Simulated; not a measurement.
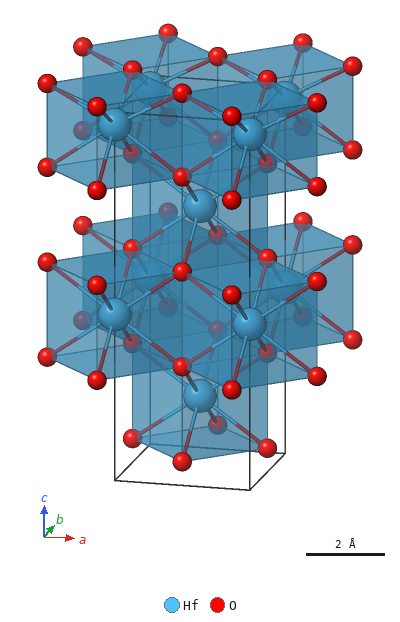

**Figure 1.** The structure (polyhedral view of the cell of the calculation, set on other vectors, seen slightly off an axis; polyhedra are completed across the faces of the cell).

**Single-point calculation, with input and output: HfO2**

System: HfO2 (12 atoms in the cell).
Method: DFT LDA, scalar-relativistic, plane waves, PAW, no spin polarisation.

The structure derives from an entry of the Crystallography Open Database. It belongs to a series of runs on one base structure; here: the crystal opened by -0.30 A across the cut. Figures and captions count atoms from 1; the log counts them from 0 in places.

**Input file**
```yaml
crystal:
  lattice:
    - [-2.5575, -2.5575, 0.0]
    - [2.5575, -2.5575, 0.0]
    - [0.0, 0.0, 9.93]
  atoms:
    - { symbol: Hf, position: [0.0, 0.0, 0.9658232628] }
    - { symbol: Hf, position: [0.5, 0.5, 0.1931646526] }
    - { symbol: Hf, position: [0.0, 0.0, 0.4507175227] }
    - { symbol: Hf, position: [0.5, 0.5, 0.7082703927] }
    - { symbol: O, position: [0.5, 0.0, 0.0643882175] }
    - { symbol: O, position: [0.0, 0.5, 0.3219410876] }
    - { symbol: O, position: [0.5, 0.0, 0.5794939577] }
    - { symbol: O, position: [0.0, 0.5, 0.8370468278] }
    - { symbol: O, position: [0.5, 0.0, 0.3219410876] }
    - { symbol: O, position: [0.0, 0.5, 0.5794939577] }
    - { symbol: O, position: [0.5, 0.0, 0.8370468278] }
    - { symbol: O, position: [0.0, 0.5, 0.0643882175] }
basis:
  ecutwfc: 420
kpoints:
  mp_grid: { grid: [6, 6, 3] }
hamiltonian:
  xc: lda
scf:
  occupations: { method: gaussian, width: 0.05 }
output:
  forces: true
  stress: true
  eigenvalues: true
  write_density: true
  write_potential: true
  elf: true
  volumetric_format: npy
```

Run on 2 threads of Arm Neoverse V1, 24 GiB of memory available, shared host.

Command:
```bash
dft run input.yaml --threads 2 --pin off --max-ram 5120MiB --backend cpu --events-out ev --progress --plain --runs-dir out
```

**What the program printed**
```
Engine: dft, aarch64-unknown-linux-gnu
Pseudopotentials: kind: paw
Pseudopotential: Hf, paw, valence charge 26, recommended cutoff 420 eV (normal), Hf.paw
Pseudopotential: O, paw, valence charge 6, recommended cutoff 420 eV (normal), O.paw
Functional definition: SPW92
  exchange = slater_x
  correlation = pw_c
Crystal: 12 atoms, lattice volume = 129.900 Å³
Basis set: ecut = 420 eV, 2537 PW (Γ)
Bands: 92, of which v1, the nominal top of the filled ones, is band 76 counted from 1 (75 counted from 0)
Symmetry: 8 space group operations
Space group: P4mm (ITA 99), of the structure as read, at distance tolerance 5.1e-5 Å
k-points: 20 of 108 (time reversal used)
Non-local potential: Hf, projectors of the file, l = 0: 3, l = 1: 2, l = 2: 2, l = 3: 3
Non-local potential: O, projectors of the file, l = 0: 2, l = 1: 2, l = 2: 1
PAW form: soft (Blöchl's): semilocal exchange-correlation on the pseudo side does not see the compensation charge
PAW frozen core: Hf, regenerated for the run's functional, and the local potential with it (the file was generated under x = pbe(κ = 0.804, μ = 0.2195149727645171), c = pbe(β = 0.06672455060314922))
PAW frozen core: O, regenerated for the run's functional, and the local potential with it (the file was generated under x = pbe(κ = 0.804, μ = 0.2195149727645171), c = pbe(β = 0.06672455060314922))
PAW one-centre angular grid: Hf, 590 points (default); XC on 64 Gauss nodes
PAW one-centre angular grid: O, 110 points (default); XC on 64 Gauss nodes
Initial density: superposition of atomic densities (neutral atoms: chi_scale 0, normalization atom), corrected by the library's trained network
Initial wavefunctions: pseudopotential atomic-orbital guess
Functional: x = slater, c = lda
SCF iter   1: F=—  HF=-66370.838077 eV  |F-HF|=—  |Δ(HF+E_count)|=         —  Δρ=1.85e-2  dr2=4.14e-1  ethr=1.77e-3  ⟨swp⟩=5.3  Hψ=5730  notcnv=0  defer=56
preconditioner: auto → Resta (q_TF=auto, 2.801 Å⁻¹)  ε∞=5.7  [insulator: Δε(μ)=2.139 eV  Ē_g=17.955 eV  σ=0.050 eV  W_gap=1.00  n_scr=56 (ndim 8)  ℏωp=39.1 eV  f_vac=0.063  D(μ)=0.00/eV (n_scr^D=0)  ε∞_Penn≈5.7]
SCF iter   2: F=—  HF=-66370.739119 eV  |F-HF|=—  |Δ(HF+E_count)|=   9.90e-2  Δρ=4.66e-3  dr2=1.15e-2  ethr=2.72e-4  ⟨swp⟩=2.0  Hψ=3316  notcnv=0  defer=166
SCF iter   3: F=—  HF=-66370.736290 eV  |F-HF|=—  |Δ(HF+E_count)|=   2.83e-3  Δρ=2.39e-3  dr2=4.25e-3  ethr=7.56e-6  ⟨swp⟩=2.0  Hψ=2784  notcnv=0  defer=166
SCF iter   4: F=—  HF=-66370.735446 eV  |F-HF|=—  |Δ(HF+E_count)|=   8.45e-4  Δρ=6.30e-4  dr2=4.21e-4  ethr=2.80e-6  ⟨swp⟩=2.0  Hψ=2714  notcnv=0  defer=166
SCF iter   5: F=—  HF=-66370.735088 eV  |F-HF|=—  |Δ(HF+E_count)|=   3.58e-4  Δρ=1.83e-4  dr2=4.23e-5  ethr=2.77e-7  ⟨swp⟩=2.0  Hψ=3190  notcnv=0  defer=166
SCF iter   6: F=—  HF=-66370.735084 eV  |F-HF|=—  |Δ(HF+E_count)|=   3.87e-6  Δρ=7.08e-5  dr2=6.70e-6  ethr=2.78e-8  ⟨swp⟩=2.0  Hψ=3214  notcnv=0  defer=166
SCF iter   7: F=—  HF=-66370.735082 eV  |F-HF|=—  |Δ(HF+E_count)|=   2.01e-6  Δρ=3.35e-5  dr2=1.34e-6  ethr=4.41e-9  ⟨swp⟩=2.0  Hψ=3154  notcnv=0  defer=166
SCF iter   8: F=-66370.735082 eV  HF=-66370.735082 eV  |F-HF|=1.70e-8  |Δ(HF+E_count)|=   2.47e-7  Δρ=8.53e-6  dr2=9.42e-8  ethr=6.58e-11  ⟨swp⟩=12.3  Hψ=14974  notcnv=0
SCF 1 converged in 8 iterations: F = -66370.735082 eV  dr2 = 9.42e-8
  greatest PAW one-centre occupation: 0.999 electrons in one spin orbital (limit 2), on the Hf atom at site 1 (counted from 0), in its partial waves of l = 3
SCF converged after 8 iterations
Free energy (F): -66370.735082 eV
Harris-Foulkes:  -66370.735082 eV  (|F-HF|=1.70e-8)
Internal energy: -66370.735082 eV  (E = F + TS)
E sigma→0 (E₀):  -66370.735082 eV
Fermi energy:    17.304169 eV
--- Per-component energies (eV) ---
  E_band       = 167.815695
  E_kinetic    = 3079.676971
  E_local      = -23113.776814  (includes V_loc(G=0)·N_el)
  E_nonlocal   = -4527.211695
  E_hartree    = 10581.259160
  E_xc         = -1770.013689
  E_vxc        = -1812.319337  (∫ρ·V_xc dr)
  E_paw        = -27915.767644  (= ΣΔE_a)
  E_vpaw       = 5378.910563  (= ΣTr[D̂ρ^β])
  E_aug_tail   = 0.020260  (compensation charges beyond the density's cutoff)
  E_ewald      = -22715.525973
  E_core_change = 10.604342  (= ΣΔE_core)
  E_smearing   = -0.000000  (= −TS)
  E_closure    = 0.000000  (closes the sum)
  Σ components = -66370.735082   (vs F -66370.735082, Δ=0.00e0)
--- Forces (eV/Å), atoms counted from 1 ---
  atom   1  Hf     0.00000000     0.00000000    -4.99165766
  atom   2  Hf    -0.00000000     0.00000000     1.65332656
  atom   3  Hf     0.00000000     0.00000000     1.18965510
  atom   4  Hf     0.00000000     0.00000000     0.89712832
  atom   5  O      0.00000000     0.00000000     3.41032944
  atom   6  O     -0.00000000     0.00000000    -0.48342007
  atom   7  O      0.00000000     0.00000000    -0.59021491
  atom   8  O      0.00000000     0.00000000    -1.71091195
  atom   9  O      0.00000000    -0.00000000    -0.48342007
  atom  10  O      0.00000000    -0.00000000    -0.59021491
  atom  11  O      0.00000000    -0.00000000    -1.71091195
  atom  12  O      0.00000000    -0.00000000     3.41032944
  max |Σ_I F_I| component: 1.73e-5 eV/Å
--- Stress (GPa, compression-positive) ---
      -12.046651      -0.000000      -0.000000
       -0.000000     -12.046651      -0.000000
       -0.000000       0.000000       0.544719
  P = ⅓ Tr σ = -7.8495 GPa (-78.495 kbar)
--- Band table (eV; the first three rows and the last of 20) ---
  k-point 0: bands = ["-45.9148", "-45.3625", "-44.8523", "-44.8194", "-14.7436", "-14.5371", "-14.5371", "-14.1303", "-13.9676", "-13.9676", "-13.8084", "-13.5783", "-13.5783", "-13.5506", "-13.4487", "-13.4487", "-3.1764", "-2.0121", "-1.9014", "-1.4486", "-0.7168", "-0.2770", "-0.1473", "0.5738", "4.1254", "4.1254", "4.1428", "4.1595", "4.1595", "4.1598", "4.2339", "4.6750", "4.6750", "4.6916", "4.7081", "4.7081", "4.7102", "4.7944", "5.1855", "5.1855", "5.1992", "5.2189", "5.2189", "5.2208", "5.2832", "5.2832", "5.2850", "5.3060", "5.3243", "5.3243", "5.3256", "5.4732", "8.9029", "9.8718", "9.8718", "10.0738", "10.8053", "10.8053", "11.2643", "11.2643", "11.3886", "12.0162", "12.3890", "12.3890", "12.4385", "13.0711", "13.6173", "13.6173", "14.5466", "14.5466", "15.1364", "15.1364", "15.4884", "15.6283", "15.6283", "16.1270", "18.8754", "18.8945", "19.4772", "19.9764", "20.1790", "20.2553", "20.4809", "21.1257", "21.3660", "22.3559", "23.4997", "23.4997", "23.5098", "23.8445", "24.2271", "24.2271"]
  k-point 1: bands = ["-45.9148", "-45.3625", "-44.8523", "-44.8194", "-14.7432", "-14.5371", "-14.5371", "-14.1347", "-13.9677", "-13.9677", "-13.7994", "-13.5782", "-13.5782", "-13.5557", "-13.4488", "-13.4488", "-3.1342", "-2.2100", "-1.8986", "-1.1951", "-0.7478", "-0.3793", "-0.0913", "0.5447", "4.1254", "4.1254", "4.1424", "4.1595", "4.1595", "4.1598", "4.2337", "4.6750", "4.6750", "4.6910", "4.7081", "4.7081", "4.7102", "4.7941", "5.1855", "5.1855", "5.1991", "5.2189", "5.2189", "5.2208", "5.2832", "5.2832", "5.2866", "5.3037", "5.3243", "5.3243", "5.3256", "5.4672", "9.1580", "9.8795", "9.8795", "10.3180", "10.4442", "10.7053", "10.7053", "11.5025", "11.5025", "11.5574", "12.1497", "12.1497", "13.1900", "13.7661", "13.7661", "14.1162", "14.5249", "14.5249", "14.8589", "15.1068", "15.1068", "15.6231", "15.6231", "15.6493", "18.8949", "18.9917", "19.5671", "19.7953", "20.0475", "20.4588", "20.5319", "21.0068", "21.6728", "22.6979", "22.8060", "23.4697", "23.4697", "23.9761", "24.2233", "24.2233"]
  k-point 2: bands = ["-45.9137", "-45.3615", "-44.8512", "-44.8182", "-14.7286", "-14.6045", "-14.5329", "-14.1181", "-14.0279", "-13.9648", "-13.7851", "-13.6732", "-13.5742", "-13.5366", "-13.5011", "-13.4479", "-2.9503", "-1.9454", "-1.8022", "-1.3391", "-0.7480", "-0.3068", "-0.1838", "0.4423", "4.1269", "4.1313", "4.1430", "4.1539", "4.1574", "4.1614", "4.2196", "4.6765", "4.6810", "4.6919", "4.7025", "4.7080", "4.7099", "4.7757", "5.1871", "5.1912", "5.2001", "5.2132", "5.2185", "5.2207", "5.2689", "5.2848", "5.2881", "5.3040", "5.3157", "5.3207", "5.3291", "5.4281", "9.2087", "10.0154", "10.0556", "10.3336", "10.8903", "10.9598", "11.2752", "11.3200", "11.7911", "12.0341", "12.3547", "12.3959", "12.5747", "13.1617", "13.3278", "13.5127", "14.1680", "14.1735", "14.7242", "14.8034", "15.1351", "15.2486", "15.5261", "15.9985", "19.1825", "19.2709", "19.7233", "20.1016", "20.3918", "20.4037", "20.6192", "21.1375", "21.9630", "22.4012", "22.6764", "22.9550", "23.5959", "23.6151", "24.2775", "24.3330"]
  k-point 19: bands = ["-45.9063", "-45.3543", "-44.8436", "-44.8096", "-14.7834", "-14.7834", "-14.5969", "-14.1816", "-14.1816", "-14.0289", "-13.8923", "-13.8923", "-13.6640", "-13.6352", "-13.6352", "-13.5229", "-1.5567", "-1.5567", "-1.0179", "-1.0179", "-0.4869", "-0.4869", "-0.0579", "-0.0579", "4.1388", "4.1400", "4.1436", "4.1463", "4.1463", "4.1662", "4.1662", "4.6886", "4.6896", "4.6929", "4.6942", "4.6942", "4.7153", "4.7153", "5.1998", "5.2002", "5.2043", "5.2053", "5.2053", "5.2252", "5.2252", "5.2563", "5.2678", "5.2869", "5.2869", "5.2876", "5.3501", "5.3501", "8.7194", "9.0248", "9.8753", "9.8795", "11.2277", "11.3479", "11.9583", "11.9583", "12.2645", "12.2845", "12.5466", "12.6797", "12.6797", "13.4750", "13.7079", "13.7079", "14.1767", "14.6548", "14.6548", "14.6615", "15.0524", "15.6301", "16.0289", "16.1285", "18.5417", "19.4544", "20.1027", "20.1232", "20.8818", "20.9887", "21.1619", "21.5952", "21.8358", "21.8358", "22.4277", "22.4277", "22.8586", "22.8586", "23.0541", "23.5690"]
```

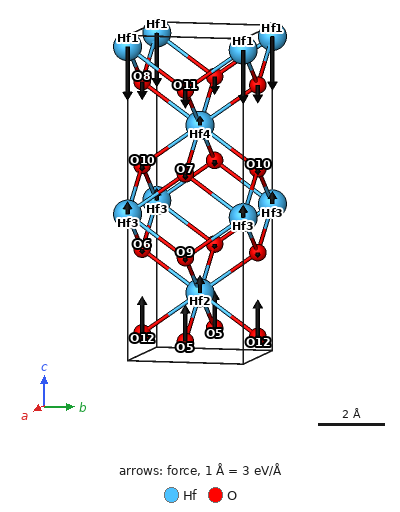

**Figure 2.** Forces on the atoms as black arrows (ball-and-stick view of the cell of the calculation, set on other vectors, seen slightly off an axis; atoms are numbered from 1 in the order of the input). The largest act on Hf1 (4.99 eV/Å); O5, O12 (3.41 eV/Å); O8, O11 (1.71 eV/Å); Hf2 (1.65 eV/Å). The geometry is not a stationary point of this energy.

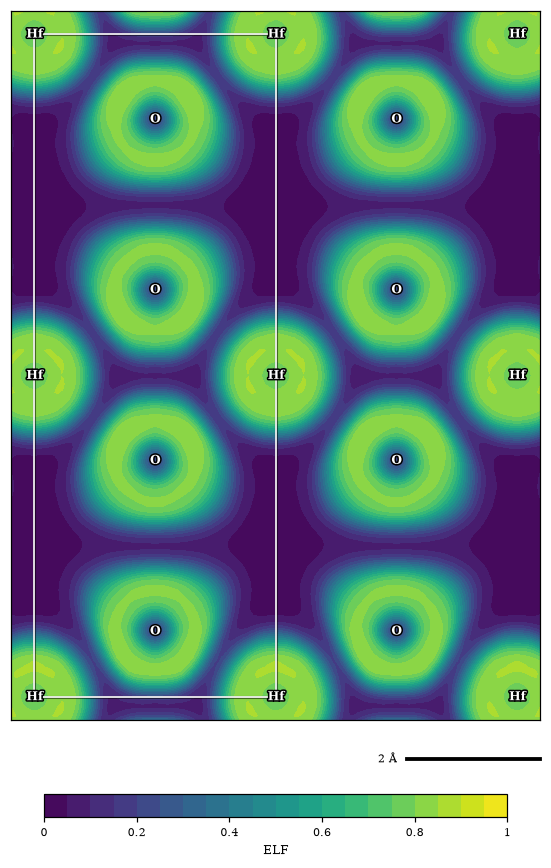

**Figure 3.** Electron localisation function on the (010) plane of the conventional cell. Atoms in the plane: Hf and O. Hf–O (2.06 Å): the ELF peaks at about 0.85 in the valence shell of O, 0.6 Å from its nucleus, and drops to about 0.20 between the two atoms. Hf–O (2.21 Å): the ELF peaks at about 0.85 in the valence shell of O, 0.6 Å from its nucleus, and drops to about 0.15 between the two atoms. The strong features right at Hf lie inside the PAW spheres (semicore, d or f shells) and say nothing about bonding. In a PAW calculation such maps are meaningful between the atoms, not at the nuclei.

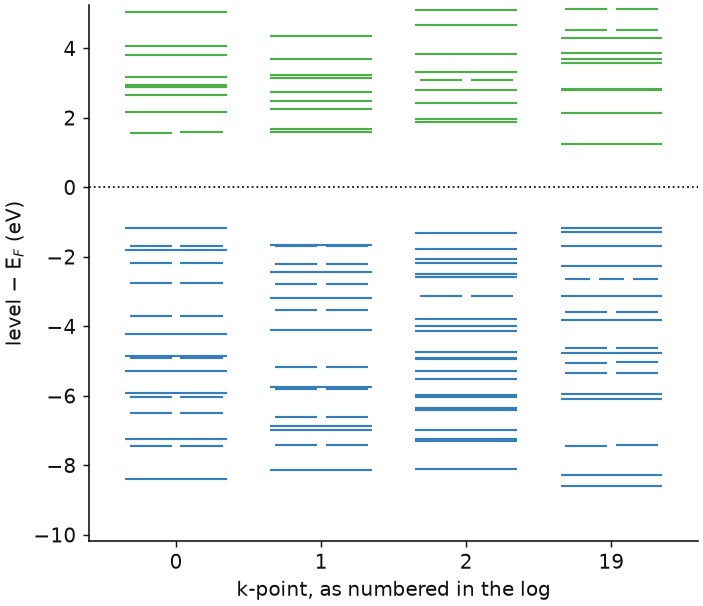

**Figure 4.** Kohn–Sham levels near the Fermi level (dotted) at the few k-points that the log prints; levels within 0.02 eV of each other stand side by side. Among these points the highest filled and lowest empty levels are 2.41 eV apart; the gap on the full mesh, 2.33 eV, has an edge at a point that isn't printed.

**Summary**

| quantity | value |
| --- | --- |
| outcome | converged |
| space group (tolerance 0.01 Å) | P4mm (99) |
| electrons treated | 152 |
| free energy | −66370.7351 eV |
| Fermi energy | 17.304 eV |
| gap on the k-point mesh | 2.33 eV |
| pressure | −7.85 GPa |
| largest force (length of the vector) | 4.992 eV/Å |
| wall time | 20 s (CPU time 40 s) |
| peak memory | 0.49 GiB |

**Remarks**

Spin–orbit coupling is left out, which matters for Hf.
